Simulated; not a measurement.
## Single-point calculation of Al$_{2}$O$_{3}$

The run: single-point calculation of Al$_{2}$O$_{3}$ (C2/c, 10 atoms in the cell). Method and program: DFT PBE, scalar-relativistic, plane waves, PAW, PAW set soft_1, no spin polarisation.

The structure derives from an entry of the Crystallography Open Database. Figures and captions count atoms from 1; the log counts them from 0 in places.

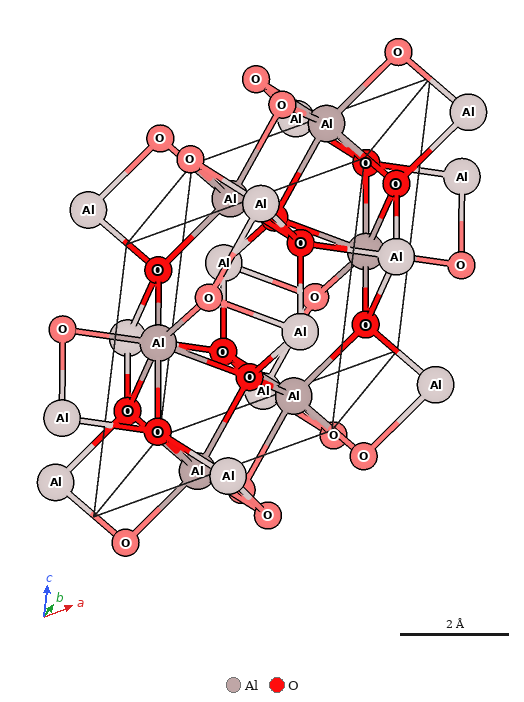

**Figure 1.** The structure as given in the input (ball-and-stick view of the reduced cell, seen at an oblique angle; neighbours outside the cell are drawn fainter). Near neighbours in the crystal (not all of them lie inside the picture): Al has 6 O at 1.89 to 2.01 Å; O has 4 Al at 1.89 to 2.01 Å.

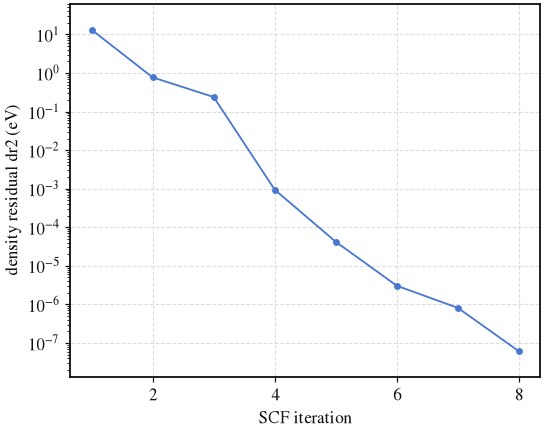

**Figure 2.** Convergence of the self-consistent field: density residual dr2 against the SCF iteration. The residual falls at every step.

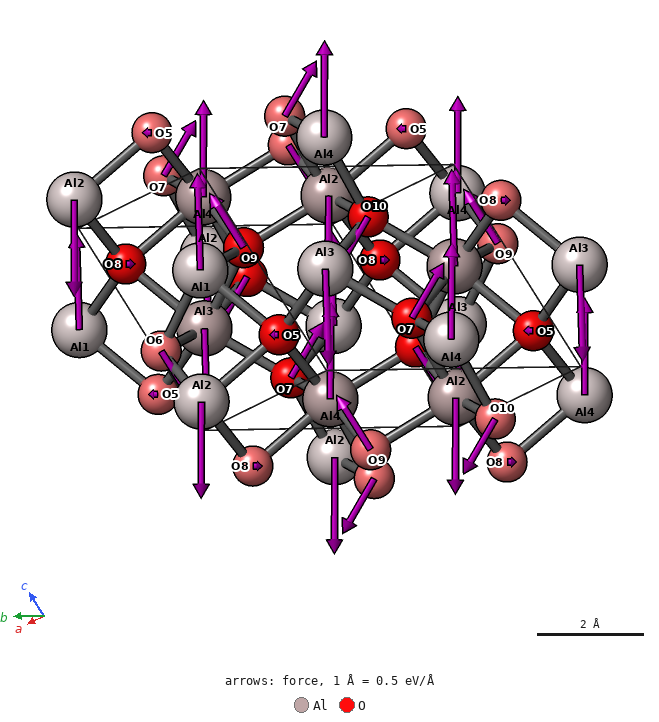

**Figure 3.** Forces on the atoms as pink arrows (ball-and-stick view of the reduced cell, seen at an oblique angle; neighbours outside the cell are drawn fainter; atoms are numbered from 1 in the order of the input). The largest act on all 4 Al atoms (0.93 eV/Å); O6, O7, O9, O10 (0.62 eV/Å). The geometry is not a stationary point of this energy.

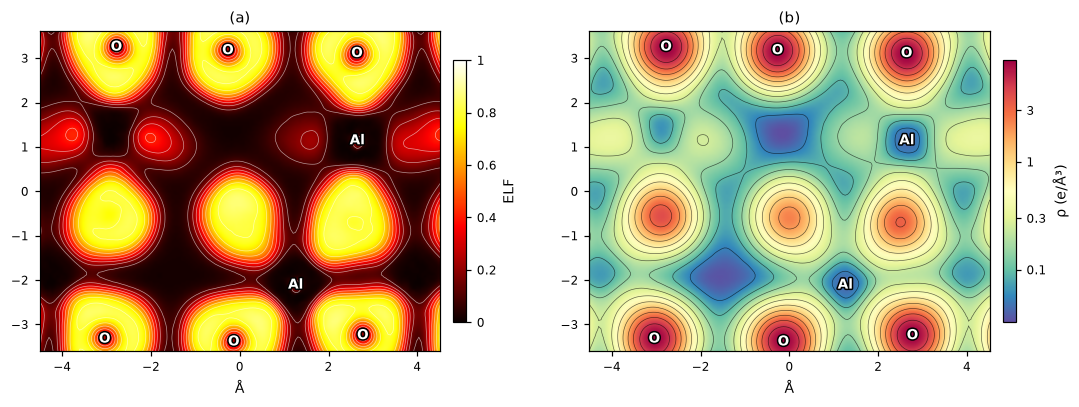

**Figure 4.** (a) electron localisation function; (b) valence electron density on the (011) plane of the conventional cell. Al–O (1.90 Å): ρ is about 0.59 e/Å³ halfway; the ELF is about 0.80 at the midpoint. Al–O (1.96 Å): ρ is about 0.53 e/Å³ halfway; the ELF is about 0.75 at the midpoint. Away from the nuclei the density in this plane falls to 0.03 e/Å³ at its lowest. Core electrons are frozen (PAW), so the fields are smoothed inside the atomic spheres.

These pictures come from the run below.

### Input
```yaml
crystal:
  lattice:
    - [2.4040892946, 1.3880016014, 4.3737619151]
    - [-2.4040892946, 1.3880016014, 4.3737619151]
    - [0.0, -2.7760032028, 4.3737619151]
  atoms:
    - { symbol: Al, position: [0.8498079988, 0.8490769632, 0.8456597562] }
    - { symbol: Al, position: [0.6509364604, 0.6501809803, 0.6543378411] }
    - { symbol: Al, position: [0.1501920012, 0.1509230368, 0.1543402438] }
    - { symbol: Al, position: [0.3490635396, 0.3498190197, 0.3456621589] }
    - { symbol: O, position: [0.057697881, 0.4422339142, 0.7500250882] }
    - { symbol: O, position: [0.7422265167, 0.0682985912, 0.4528344259] }
    - { symbol: O, position: [0.4317355108, 0.7577483952, 0.0471996768] }
    - { symbol: O, position: [0.942302119, 0.5577660858, 0.2499749118] }
    - { symbol: O, position: [0.2577734833, 0.9317014088, 0.5471655741] }
    - { symbol: O, position: [0.5682644892, 0.2422516048, 0.9528003232] }
basis:
  ecutwfc: 520.0
kpoints:
  mp_grid: { grid: [6, 6, 6] }
hamiltonian:
  xc: pbe
  pseudopotentials: { kind: paw, paw: { folder: soft_1 } }
scf:
  occupations: { method: gaussian, width: 0.05 }
output:
  forces: true
  stress: true
  eigenvalues: true
  write_density: true
  write_potential: true
  elf: true
  volumetric_format: npy
```

Launched with:
```bash
dft run input.yaml --threads 4 --pin off --max-ram 8192MiB --backend cpu --events-out ev --progress --plain --runs-dir out
```

### What the program printed
```
Engine: dft, aarch64-unknown-linux-gnu
Pseudopotentials: kind: paw
Pseudopotential: Al, paw, valence charge 3, recommended cutoff 420 eV (normal), [file]
Pseudopotential: O, paw, valence charge 6, recommended cutoff 420 eV (normal), [file]
Functional definition: PBE
  parameter kappa = 0.804
  parameter beta = 0.06672455060314922
  exchange = pbe_x(kappa = kappa, mu = beta*pi^2/3)
  correlation = pbe_c(beta = beta)
Crystal: 10 atoms, lattice volume = 87.568 Å³
Basis set: ecut = 520 eV, 2327 PW (Γ), exchange–correlation on 80×80×80 points (8 copies of the dense FFT grid, shifted against one another)
Bands: 34, of which v1, the nominal top of the filled ones, is band 24 counted from 1 (23 counted from 0)
Symmetry: 2 space group operations
Space group: P-1 (ITA 2), of the structure as read, at distance tolerance 4.4e-5 Å
k-points: 112 of 216
Non-local potential: Al, projectors of the file, l = 0: 2, l = 1: 2, l = 2: 1
Non-local potential: O, projectors of the file, l = 0: 2, l = 1: 2, l = 2: 1
PAW form: soft (Blöchl's): semilocal exchange-correlation on the pseudo side does not see the compensation charge
PAW one-centre angular grid: Al, 110 points (default); XC on 64 Gauss nodes
PAW one-centre angular grid: O, 110 points (default); XC on 64 Gauss nodes
Initial density: superposition of atomic densities (chi_scale 0.1, normalization cell, long waves kept (reshape's long-wave potential 0.00 eV rms))
Initial wavefunctions: pseudopotential atomic-orbital guess
Functional: x = pbe(κ = 0.804, μ = 0.2195149727645171), c = pbe(β = 0.06672455060314922)
SCF iter   1: F=—  HF=-5572.975320 eV  |F-HF|=—  |Δ(HF+E_count)|=         —  Δρ=1.27e-1  dr2=1.32e1  ethr=3.10e-3  ⟨swp⟩=7.2  Hψ=19049  notcnv=0  defer=38
preconditioner: auto → Resta (q_TF=auto, 2.468 Å⁻¹)  ε∞=3.3  [insulator: Δε(μ)=6.784 eV  Ē_g=18.167 eV  σ=0.050 eV  W_gap=1.00  n_scr=20 (ndim 8)  ℏωp=27.5 eV  f_vac=0.000  D(μ)=0.00/eV (n_scr^D=0)  ε∞_Penn≈3.3]
SCF iter   2: F=—  HF=-5569.577023 eV  |F-HF|=—  |Δ(HF+E_count)|=    3.40e0  Δρ=4.24e-2  dr2=7.70e-1  ethr=3.10e-3  ⟨swp⟩=3.0  Hψ=8600  notcnv=0  defer=437
SCF iter   3: F=—  HF=-5569.486509 eV  |F-HF|=—  |Δ(HF+E_count)|=   9.05e-2  Δρ=2.17e-2  dr2=2.38e-1  ethr=1.60e-3  ⟨swp⟩=2.0  Hψ=4036  notcnv=0  defer=437
SCF iter   4: F=—  HF=-5569.483935 eV  |F-HF|=—  |Δ(HF+E_count)|=   2.57e-3  Δρ=1.47e-3  dr2=9.43e-4  ethr=4.97e-4  ⟨swp⟩=3.0  Hψ=6670  notcnv=0  defer=437
SCF iter   5: F=—  HF=-5569.485454 eV  |F-HF|=—  |Δ(HF+E_count)|=   1.52e-3  Δρ=1.94e-4  dr2=4.21e-5  ethr=1.97e-6  ⟨swp⟩=2.1  Hψ=5948  notcnv=0  defer=437
SCF iter   6: F=—  HF=-5569.485515 eV  |F-HF|=—  |Δ(HF+E_count)|=   6.08e-5  Δρ=5.66e-5  dr2=3.05e-6  ethr=8.76e-8  ⟨swp⟩=2.0  Hψ=6319  notcnv=0  defer=437
SCF iter   7: F=—  HF=-5569.485518 eV  |F-HF|=—  |Δ(HF+E_count)|=   3.04e-6  Δρ=3.68e-5  dr2=8.15e-7  ethr=6.36e-9  ⟨swp⟩=2.0  Hψ=6032  notcnv=0  defer=437
SCF iter   8: F=-5569.485517 eV  HF=-5569.485517 eV  |F-HF|=2.41e-8  |Δ(HF+E_count)|=   1.70e-7  Δρ=1.03e-5  dr2=6.11e-8  ethr=2.08e-10  ⟨swp⟩=15.5  Hψ=30017  notcnv=0
SCF 1 converged in 8 iterations: F = -5569.485517 eV  dr2 = 6.11e-8
  greatest PAW one-centre occupation: 0.857 electrons in one spin orbital (limit 2), on the O atom at site 9 (counted from 0), in its partial waves of l = 0
SCF converged after 8 iterations
Free energy (F): -5569.485517 eV
Harris-Foulkes:  -5569.485517 eV  (|F-HF|=2.41e-8)
Internal energy: -5569.485517 eV  (E = F + TS)
E sigma→0 (E₀):  -5569.485517 eV
Fermi energy:    10.296437 eV
--- Per-component energies (eV) ---
  E_band       = 49.628674
  E_kinetic    = 1136.169601
  E_local      = -1993.587048  (includes V_loc(G=0)·N_el)
  E_nonlocal   = 350.693253
  E_hartree    = 756.884888
  E_xc         = -590.835497
  E_vxc        = -679.265612  (∫ρ·V_xc dr)
  E_paw        = -2857.255524  (= ΣΔE_a)
  E_vpaw       = -278.151727  (= ΣTr[D̂ρ^β])
  E_aug_tail   = 0.001308  (compensation charges beyond the density's cutoff)
  E_ewald      = -2371.556498
  E_smearing   = -0.000000  (= −TS)
  E_closure    = -0.000000  (closes the sum)
  Σ components = -5569.485517   (vs F -5569.485517, Δ=0.00e0)
--- Forces (eV/Å), atoms counted from 1 ---
  atom   1  Al    -0.01561926    -0.17654386     0.91095337
  atom   2  Al    -0.01671765     0.17596959    -0.91094877
  atom   3  Al     0.01561926     0.17654386    -0.91095337
  atom   4  Al     0.01671765    -0.17596959     0.91094877
  atom   5  O     -0.09813463     0.00123882     0.00173506
  atom   6  O      0.31779853     0.18813616    -0.49696701
  atom   7  O      0.31707000    -0.18695650     0.49524132
  atom   8  O      0.09813463    -0.00123882    -0.00173506
  atom   9  O     -0.31779853    -0.18813616     0.49696701
  atom  10  O     -0.31707000     0.18695650    -0.49524132
  max |Σ_I F_I| component: 5.55e-17 eV/Å
--- Stress (GPa, compression-positive) ---
       -2.954562       0.003459       0.001496
        0.003459       0.646023       0.057206
        0.001496       0.057199       3.143256
  P = ⅓ Tr σ = 0.2782 GPa (2.782 kbar)
--- Band table (eV; the first three rows and the last of 112) ---
  k-point 0: bands = ["-11.7109", "-9.4971", "-9.2634", "-9.1965", "-8.9290", "-8.9244", "0.5472", "1.4488", "1.9123", "1.9245", "2.9384", "3.0452", "3.2470", "4.2086", "4.4718", "5.8407", "5.9053", "5.9484", "6.1633", "6.7433", "6.9907", "7.1995", "7.2057", "7.4042", "13.1887", "16.1924", "17.7744", "18.2886", "18.6518", "19.0661", "19.5263", "19.5448", "19.9025", "20.3825"]
  k-point 1: bands = ["-11.5737", "-9.5764", "-9.2863", "-9.2646", "-8.9957", "-8.9328", "0.6850", "1.2615", "1.7371", "2.4779", "2.5039", "3.0426", "4.0143", "4.6608", "4.7243", "5.4524", "5.8076", "5.9382", "6.0115", "6.5664", "6.6081", "6.9621", "7.1915", "7.3292", "13.8190", "16.7050", "17.3362", "18.0604", "18.5839", "18.8626", "19.5384", "19.6099", "20.1159", "20.1718"]
  k-point 2: bands = ["-11.1843", "-10.0026", "-9.3060", "-9.2258", "-9.1380", "-8.9884", "0.8872", "1.3547", "1.5144", "2.3519", "3.2271", "3.5581", "4.3096", "4.9706", "5.0400", "5.3053", "5.4683", "5.6393", "5.8413", "5.9625", "6.4732", "6.7474", "7.1008", "7.1805", "15.1270", "16.8832", "17.3383", "17.4495", "18.1184", "18.8718", "19.2493", "19.5485", "19.9238", "20.4652"]
  k-point 111: bands = ["-10.7612", "-10.7612", "-9.1232", "-9.1231", "-9.0646", "-9.0646", "1.7904", "1.7904", "2.9102", "2.9104", "3.0714", "3.0717", "3.3071", "3.3073", "5.1574", "5.1575", "5.2741", "5.2742", "5.4531", "5.4532", "6.9085", "6.9085", "7.0065", "7.0065", "15.6666", "15.6666", "18.3651", "18.3653", "19.3007", "19.3014", "19.7090", "19.7092", "19.9590", "19.9591"]
```

### Summary

| quantity | value |
| --- | --- |
| outcome | converged |
| space group (tolerance 0.01 Å) | C2/c (15) |
| electrons treated | 48 |
| free energy | −5569.4855 eV |
| Fermi energy | 10.296 eV |
| gap on the k-point mesh | 5.78 eV |
| pressure | 0.28 GPa |
| largest force (length of the vector) | 0.928 eV/Å |
| hardware | 4 threads of Arm Neoverse N1, 98 GiB of memory available, shared host |
| wall time | 20 s (CPU time 75 s) |
| peak memory | 0.64 GiB |
